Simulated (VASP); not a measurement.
## Run report: TiTe₂, single-point calculation (part 1 of 2)

- system: TiTe₂ (P-3m1, 3 atoms in the cell)
- method: Kohn-Sham DFT of a periodic cell, PBE, spin-orbit coupling, VASP PAW PBE potentials, recommended, no spin polarisation (VASP 6.6.1)

The structure derives from an entry of the Crystallography Open Database. It belongs to a series of runs on one base structure; here: grid = ENCUT=250 k=9x9x5 EDIFF=1e-07 PREC=Accurate LASPH=True LREAL=False SIGMA=0.02.

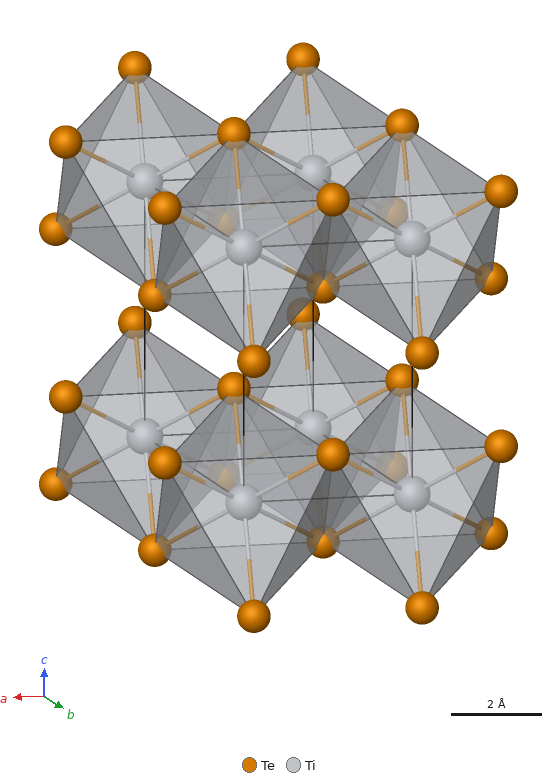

Figure 1. The structure (polyhedral view of the cell of the calculation, seen at an oblique angle; polyhedra are completed across the faces of the cell). An atom can appear more than once, as a periodic image.

### INCAR
```
PREC = Accurate
ENCUT = 250
EDIFF = 1E-7
ISMEAR = 0
SIGMA = 0.02
LREAL = F
LASPH = T
NELM = 100
ALGO = Normal
ISIF = 2
LWAVE = F
LCHARG = F
LNONCOLLINEAR = T
MAGMOM = 0 0 0 0 0 0 0 0 0
LORBIT = 11
LSORBIT = T
GGA_COMPAT = F
LMAXMIX = 4
GGA = PE
NBANDS = 40
```

### KPOINTS
```
Automatic mesh
0
Gamma
  9 9 5
```

### POSCAR
```
TiTe2
1.0
    3.7770000000      0.0000000000      0.0000000000
   -1.8885000000      3.2709779501      0.0000000000
    0.0000000000      0.0000000000      6.4980000000
Te Ti
2 1
Direct
    0.3333333333      0.6666666667      0.7372000000
    0.6666666667      0.3333333333      0.2628000000
    0.0000000000      0.0000000000      0.0000000000
```

Launched with:
```bash
cat potpaw_PBE.64/Te/POTCAR potpaw_PBE.64/Ti_sv/POTCAR > POTCAR
mpirun -np 1 vasp_ncl > vasp.out
```

### OSZICAR
```
N       E                     dE             d eps       ncg     rms          rms(c)
DAV:   1     0.155583019476E+03    0.15558E+03   -0.68640E+03  4312   0.683E+02
DAV:   2    -0.245393405327E+01   -0.15804E+03   -0.14927E+03  4624   0.235E+02
DAV:   3    -0.174677154181E+02   -0.15014E+02   -0.14760E+02  5840   0.726E+01
DAV:   4    -0.186281828889E+02   -0.11605E+01   -0.11512E+01  5768   0.159E+01
DAV:   5    -0.186793579569E+02   -0.51175E-01   -0.51173E-01  5288   0.229E+00    0.129E+01
DAV:   6    -0.186948973783E+02   -0.15539E-01   -0.62587E+00  5008   0.339E+01    0.141E+01
DAV:   7    -0.166713560011E+02    0.20235E+01   -0.55441E+00  4552   0.295E+01    0.662E+00
DAV:   8    -0.164486559804E+02    0.22270E+00   -0.71959E-01  4728   0.653E+00    0.300E+00
DAV:   9    -0.164375900953E+02    0.11066E-01   -0.21516E-01  4896   0.450E+00    0.177E+00
DAV:  10    -0.164193325275E+02    0.18258E-01   -0.21188E-02  4608   0.160E+00    0.113E+00
DAV:  11    -0.164142295816E+02    0.51029E-02   -0.71522E-03  4984   0.948E-01    0.575E-01
DAV:  12    -0.164143092910E+02   -0.79709E-04   -0.11137E-03  4872   0.203E-01    0.415E-01
DAV:  13    -0.164143028563E+02    0.64347E-05   -0.93827E-05  4616   0.774E-02    0.236E-01
DAV:  14    -0.164142433028E+02    0.59554E-04   -0.79806E-05  4720   0.105E-01    0.827E-02
DAV:  15    -0.164142383854E+02    0.49174E-05   -0.13676E-05  4720   0.185E-02    0.579E-02
DAV:  16    -0.164142210899E+02    0.17295E-04   -0.88644E-06  4640   0.350E-02    0.162E-02
DAV:  17    -0.164142170951E+02    0.39948E-05   -0.25415E-06  5592   0.121E-02    0.199E-03
DAV:  18    -0.164142163815E+02    0.71363E-06   -0.13222E-07  4376   0.309E-03    0.190E-03
DAV:  19    -0.164142166463E+02   -0.26485E-06   -0.28398E-08  2488   0.124E-03    0.887E-04
DAV:  20    -0.164142165339E+02    0.11242E-06   -0.65062E-09  2344   0.984E-04    0.358E-04
DAV:  21    -0.164142164878E+02    0.46124E-07   -0.24062E-09  2320   0.383E-04
   1 F= -.16414216E+02 E0= -.16414068E+02  d E =-.297588E-03  mag=     0.0000    -0.0000     0.0000
```

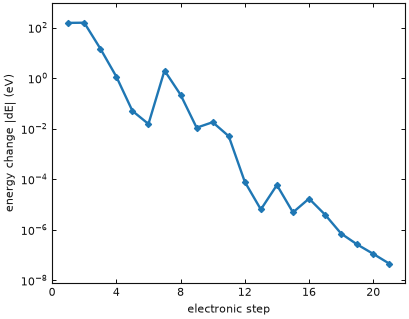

Figure 2. Convergence of the self-consistent field: energy change |dE| against the electronic step. It takes 21 electronic steps. The density is held fixed in the first few steps, and dE rises again when its update begins.

### Parts of OUTCAR
```
PREC = Accurate
   ENCUT = 250
   EDIFF = 1E-7
   ISMEAR = 0
   LREAL = F
   LASPH = T
   NELM = 100
   ISIF = 2
   LNONCOLLINEAR = T
   LORBIT = 11
   LSORBIT = T
   GGA = PE

 Found     50 irreducible k-points:

 Following reciprocal coordinates:
            Coordinates               Weight
  0.000000  0.000000  0.000000      1.000000
  0.111111  0.000000  0.000000      6.000000
  0.222222  0.000000  0.000000      6.000000
  0.333333  0.000000  0.000000      6.000000
  0.444444  0.000000  0.000000      6.000000
  0.111111  0.111111  0.000000      6.000000
   k-points           NKPTS =     50   k-points in BZ     NKDIM =     50   number of bands    NBANDS=     40
   number of dos      NEDOS =    301   number of ions     NIONS =      3
   total plane-waves  NPLWV =  14400
   dimension x,y,z NGX =    20 NGY =   20 NGZ =   36
   dimension x,y,z NGXF=    40 NGYF=   40 NGZF=   72
   ions per type =               2   1
   NGX,Y,Z   is equivalent  to a cutoff of   8.80,  8.80,  9.21 a.u.
   NGXF,Y,Z  is equivalent  to a cutoff of  17.61, 17.61, 18.42 a.u.
 SYSTEM =  unknown system
   PREC   = accura    normal or accurate (medium, high low for compatibility)
   ISTART =      0    job   : 0-new  1-cont  2-samecut
   ICHARG =      2    charge: 1-file 2-atom 10-const
   ISPIN  =      1    spin polarized calculation?
   LNONCOLLINEAR =      T non collinear calculations
   LSORBIT =      T    spin-orbit coupling
   LASPH  =      T    aspherical Exc in radial PAW
   ENCUT  =  250.0 eV  18.37 Ry    4.29 a.u.   4.87  4.87  8.38*2*pi/ulx,y,z
   NELM   =    100;   NELMIN=  2; NELMDL= -5     # of ELM steps
   EDIFF  = 0.1E-06   stopping-criterion for ELM
   LREAL  =      F    real-space projection
   EDIFFG = 0.1E-05   stopping-criterion for IOM
   NSW    =      0    number of steps for IOM
   IBRION =     -1    ionic relax: 0-MD 1-quasi-New 2-CG
   NFREE  =      0    steps in history (QN), initial steepest desc. (CG)
   ISIF   =      2    stress and relaxation
   ISYM   =      2    0-nonsym 1-usesym 2-fastsym
   POTIM  = 0.5000    time-step for ionic-motion
   TEBEG  =    0.0;   TEEND  =   0.0 temperature during run
   PSTRESS=    0.0 pullay stress
   NELECT =      24.0000    total number of electrons
   NUPDOWN=      -1.0000    fix difference up-down
   EMIN   =  10.00;   EMAX   =-10.00  energy-range for DOS
   EFERMI =   0.00;   METHOD = LEGACY
   ISMEAR =     0;   SIGMA  =   0.02  broadening in eV -4-tet -1-fermi 0-gaus
   EFERMI_NEDOS =   21; number of points for ismear=-14 and -15
   IALGO  =     38    algorithm
   IMIX   =      4    mixing-type and parameters
     AMIX     =   0.40;   BMIX     =  1.00
     AMIX_MAG =   1.60;   BMIX_MAG =  1.00
  volume/ion in A,a.u.               =      26.76       180.58
  Fermi-wavevector in a.u.,A,eV,Ry     =   1.094655  2.068597 16.303438  1.198269
  Thomas-Fermi vector in A             =   2.230964
   LORBIT       =     11    0 simple, 1 ext, 2 COOP (PROOUT), +10 PAW based schemes
   GGA     = PE    functional components
   LHFCALC =     F    Hartree Fock is set to
   AEXX    =    0.0000 exact exchange contribution
   IVDW    =     0    specifies the selected vdW correction
   LEPSILON=     F    determine dielectric tensor
   LRPA    =     F    only Hartree local field effects (RPA)
 Gauss-broadening in eV      SIGMA  =   0.02
  energy-cutoff  :      250.00
  volume of cell :       80.28
 maximum number of plane-waves:      1470
   NGX =  9   NGY =  9   NGZ = 17

 number of electron      23.9999978 magnetization       0.0000000      0.0000000      0.0000000

 number of electron      23.9999978 magnetization      -0.0000000     -0.0000000     -0.0000000

 number of electron      23.9999978 magnetization       0.0000000     -0.0000000     -0.0000000

 number of electron      23.9999978 magnetization      -0.0000000      0.0000000      0.0000000

 Free energy of the ion-electron system (eV)
  ---------------------------------------------------
  ext. energy  EPLUGINS =         0.00000000
  ---------------------------------------------------
  free energy    TOTEN  =       -16.41421649 eV

  energy without entropy =      -16.41391890  energy(sigma->0) =      -16.41406769

 E-fermi :   6.8417     XC(G=0):  -9.8582     alpha+bet :-12.4294

 val. band max:        6.8294963932   @ k =   0.1111   0.0000   0.0000
 cond. band min:       6.8649642435   @ k =   0.1111   0.1111   0.0000
 fundamental gap:      0.0354678503
 Fermi energy:         6.8417037297

 k-point     1 :       0.0000    0.0000    0.0000
  band No.  band energies     occupation
      1     -50.6451      1.00000
      2     -50.6451      1.00000
      3     -27.3377      1.00000
      4     -27.3377      1.00000
      5     -26.6994      1.00000
      6     -26.6994      1.00000
      7     -26.6735      1.00000
      8     -26.6735      1.00000
      9      -5.5646      1.00000
     10      -5.5646      1.00000
     11      -4.0657      1.00000
     12      -4.0657      1.00000
     13       1.5905      1.00000
     14       1.5905      1.00000
     15       4.9980      1.00000
     16       4.9980      1.00000
     17       5.2761      1.00000
     18       5.2761      1.00000
     19       6.9505      0.00000
     20       6.9505      0.00000
     21       7.1662      0.00000
     22       7.1662      0.00000
     23       7.2222      0.00000
     24       7.2222      0.00000
     25       7.2335      0.00000
     26       7.2335      0.00000
     27       7.9641      0.00000
     28       7.9641      0.00000
     29       8.2525      0.00000
     30       8.2525      0.00000
     31       9.6847      0.00000
     32       9.6847      0.00000
     33      10.0905      0.00000
     34      10.0905      0.00000
     35      11.9295      0.00000
     36      11.9295      0.00000

 k-point     2 :       0.1111    0.0000    0.0000
  band No.  band energies     occupation
      1     -50.6445      1.00000
      2     -50.6445      1.00000
      3     -27.3394      1.00000
      4     -27.3394      1.00000
      5     -26.7027      1.00000
      6     -26.7027      1.00000
      7     -26.6737      1.00000
      8     -26.6737      1.00000
      9      -5.4286      1.00000
     10      -5.4286      1.00000
     11      -3.9961      1.00000
     12      -3.9961      1.00000
     13       1.7556      1.00000
     14       1.7556      1.00000
     15       4.7530      1.00000
     16       4.7530      1.00000
     17       5.2035      1.00000
     18       5.2035      1.00000
     19       6.2197      1.00000
     20       6.2197      1.00000
     21       6.8295      0.80598
     22       6.8295      0.80598
     23       7.1432      0.00000
     24       7.1432      0.00000
     25       7.2687      0.00000
     26       7.2687      0.00000
     27       7.8619      0.00000
     28       7.8619      0.00000
     29       8.1868      0.00000
     30       8.1868      0.00000
     31       9.5568      0.00000
     32       9.5568      0.00000
     33       9.8977      0.00000
     34       9.8977      0.00000
     35      12.7353      0.00000
     36      12.7353      0.00000

 k-point     3 :       0.2222    0.0000    0.0000
  band No.  band energies     occupation
      1     -50.6437      1.00000
      2     -50.6437      1.00000
      3     -27.3437      1.00000
      4     -27.3437      1.00000
      5     -26.7110      1.00000
      6     -26.7110      1.00000
      7     -26.6737      1.00000
      8     -26.6737      1.00000
      9      -5.0430      1.00000
     10      -5.0430      1.00000
     11      -3.8144      1.00000
     12      -3.8144      1.00000
     13       2.2252      1.00000
     14       2.2252      1.00000
     15       4.0100      1.00000
     16       4.0100      1.00000
     17       4.7440      1.00000
     18       4.7440      1.00000
     19       5.1982      1.00000
     20       5.1982      1.00000
     21       6.1981      1.00000
     22       6.1981      1.00000
     23       6.5957      1.00000
     24       6.5957      1.00000
     25       7.0596      0.00000
     26       7.0596      0.00000
     27       7.9499      0.00000
     28       7.9499      0.00000
     29       8.1266      0.00000
     30       8.1266      0.00000
     31       9.6539      0.00000
     32       9.6539      0.00000
     33       9.9677      0.00000
     34       9.9677      0.00000
     35      12.7210      0.00000
     36      12.7210      0.00000
```
